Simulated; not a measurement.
# CaGe seen along its three axes

CaGe in the orthorhombic space group Cmcm; a = 4.564 Å, b = 10.892 Å and c = 4.038 Å. This is the relaxed structure, by PBE.

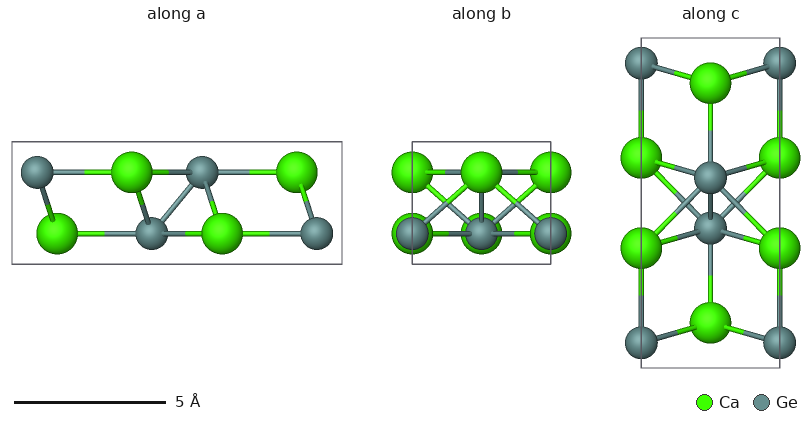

All three outlines are rectangles: b and c (10.89 by 4.04 Å) down a, a and c (4.56 by 4.04 Å) down b and a and b (4.56 by 10.89 Å) down c.

Atoms that lie behind one another merge in such a view: the 12 balls drawn show at 8 places down a, 6 places down b and 12 places down c.

Whether CaGe takes this structure at room conditions isn't tested here.

Cost of the run (cell relaxation, PBE, CaGe, 4 atoms, k-mesh 9×9×10, cutoff 420 eV): 89 s of wall time on 1 thread of Arm Neoverse V1, shared host.
